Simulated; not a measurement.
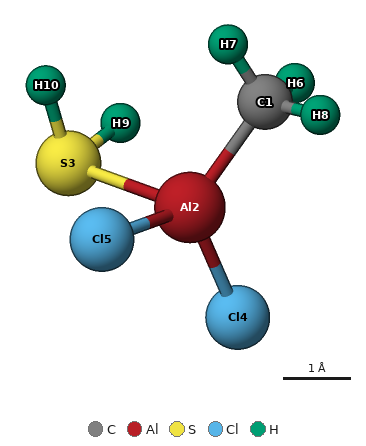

Figure 1. The structure as given in the input (ball-and-stick view, seen at a tilt; atoms are numbered from 1 in the order of the input). Sticks mark near contacts. Bond lengths as drawn: Al–C 1.94 Å, Al–Cl 2.12 Å, Al–S 2.51 Å, C–H 1.09 Å and H–S 1.35 Å.

**Single-point calculation, with input and output: CH$_{5}$AlCl$_{2}$S**

CH$_{5}$AlCl$_{2}$S, multiplicity 7, computed with UKS SPW92/cc-pVTZ-DK.

Some settings of this run were made unusual or wrong on purpose. The geometry comes from this level: PBE0-D4/def2-TZVP.

Output
```
Functional definition: SPW92
  name "SPW92"
  cite "Dirac, Proc. Camb. Phil. Soc. 26, 376 (1930) doi:10.1017/S0305004100016108"
  cite "Slater, Phys. Rev. 81, 385 (1951) doi:10.1103/PhysRev.81.385"
  cite "Perdew & Wang, Phys. Rev. B 45, 13244 (1992) doi:10.1103/PhysRevB.45.13244"
  exchange = slater_x
  correlation = pw_c
4116 factors; integrals over basis functions are off by at most 4.0e-9 eV
mean field evaluation 1: about -43520.3164 eV, gradient 6.0e1 eV
mean field evaluation 2: about -43364.3358 eV, gradient 1.3e2 eV
mean field evaluation 4: about -43488.3491 eV, gradient 7.2e1 eV
mean field evaluation 8: about -43531.5318 eV, gradient 3.2e1 eV
mean field evaluation 16: about -43542.5075 eV, gradient 6.8e0 eV
mean field evaluation 32: about -43542.9247 eV, gradient 1.4e-5 eV
mean field evaluation 64: about -43542.8078 eV, gradient 3.6e0 eV
mean field evaluation 96: about -43542.7049 eV, gradient 3.7e0 eV
mean field evaluation 128: about -43542.8155 eV, gradient 4.9e-1 eV
mean field evaluation 160: about -43542.8794 eV, gradient 1.8e-3 eV
mean field -43542.92473450 eV, -1600.1729695384 hartree, gradient 2.1e-8 eV, S^2 12.003684; 10 other end points of the search recorded, 0 dependent functions left out
reference -43542.92473822 eV, -1600.1729696750 hartree; 40, 34 occupied and 196, 202 virtual orbitals, 4116 factors
Total energy: -43542.92473822 eV, -1600.1729696750 hartree
Relativity: scalar
```

This output came from the following input.

Input file
```yaml
crystal:
  periodic: [false, false, false]
  atoms:
    - {symbol: C, position_ang: [-1.271563, 0.168987, 0.679157]}
    - {symbol: Al, position_ang: [-0.154446, 0.323167, -0.901000]}
    - {symbol: S, position_ang: [2.080026, -0.591361, -0.200029]}
    - {symbol: Cl, position_ang: [-0.458908, -1.043470, -2.494801]}
    - {symbol: Cl, position_ang: [0.576012, 2.239216, -1.447437]}
    - {symbol: H, position_ang: [-1.384839, -0.870715, 0.999059]}
    - {symbol: H, position_ang: [-0.876892, 0.748335, 1.518582]}
    - {symbol: H, position_ang: [-2.274952, 0.551403, 0.467883]}
    - {symbol: H, position_ang: [1.639075, -1.688206, 0.441888]}
    - {symbol: H, position_ang: [2.209587, 0.111444, 0.939599]}
basis:
  gaussian: {orbitals: cc-pVTZ-DK, final_grid: {core_spheres: 8, valence_spheres: 7, degree: 23}}
magnetization: {spin_polarized: true, initial_magnetization: 6}
hamiltonian: {xc: {name: SPW92}}
accuracy: high
scf: {lower_state_search: light}
```

Launch command:
```bash
dft run in.yaml --threads 4 --pin off --events-out ev --progress --plain --max-ram 10444MiB
```

Outcome

```tsv
quantity	value
outcome	converged
total energy	−43542.9247 eV
⟨S²⟩	12.004
SCF solution under orbital rotations	stable
hardware	4 threads of Arm Neoverse V2, 23 GiB of memory available, shared host
wall time	34 s (CPU time 2.1 min)
peak memory	1.7 GiB
```

What went wrong

This input holds a deliberate fault: spin. The run converged all the same; its numbers are those of the faulty input and shouldn't be used.
